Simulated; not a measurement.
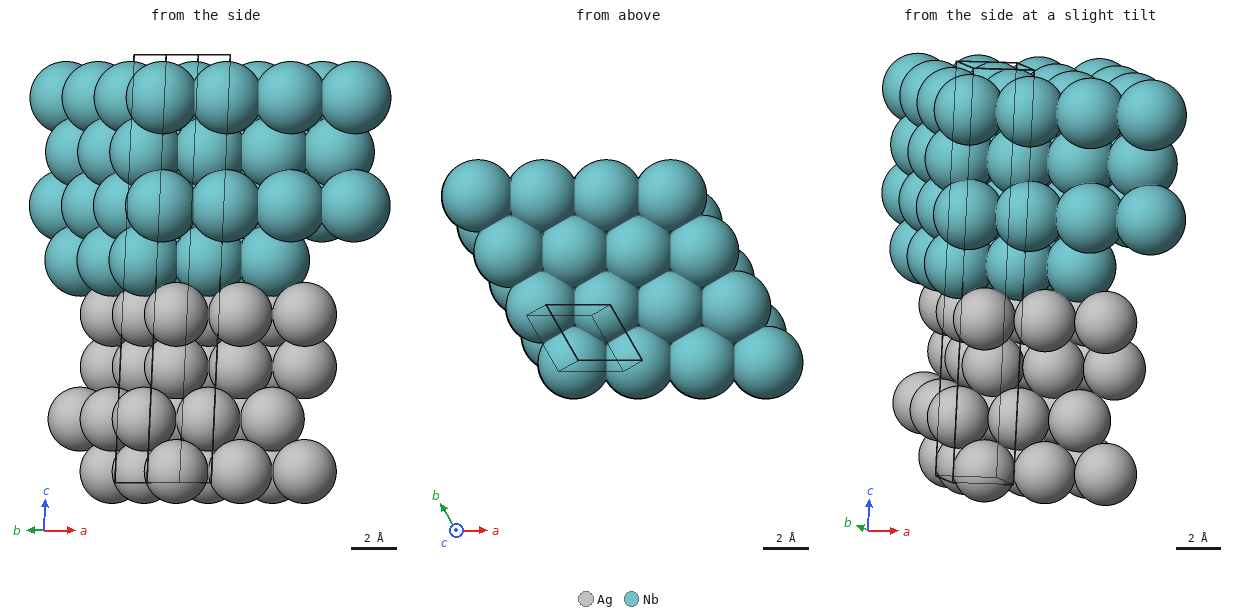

A space-filling picture of a periodic stack of two materials, seen from the side, from above and from the side at a slight tilt; the box is the simulation cell in a reduced setting, and 3×3 cells are drawn in the plane (a layer on the cell's face shows at both ends).

Question: Identify both sides of the interface and their planes.

Answer: Ag (1 1 1) (Fm-3m, 4 atoms) and Nb (1 1 1) (Fm-3m, 4 atoms).

Question: Give the in-plane cell and the period of the stack.

Answer: The in-plane vectors are 2.87 and 2.87 Å long, those of Ag, to which Nb is strained; the stack repeats after 19.1 Å.

The atoms and the stacking vector were relaxed with DFT PBEsol, scalar-relativistic, plane waves, PAW, the in-plane cell held. The two parents, named as they started, are listed structures, not always the stable forms, and thin layers can change their stacking on relaxation.

The PBEsol cell relaxation behind this (8 atoms in its input) took 2.7 min (wall time) on one thread (processor not recorded). The program was a development build.
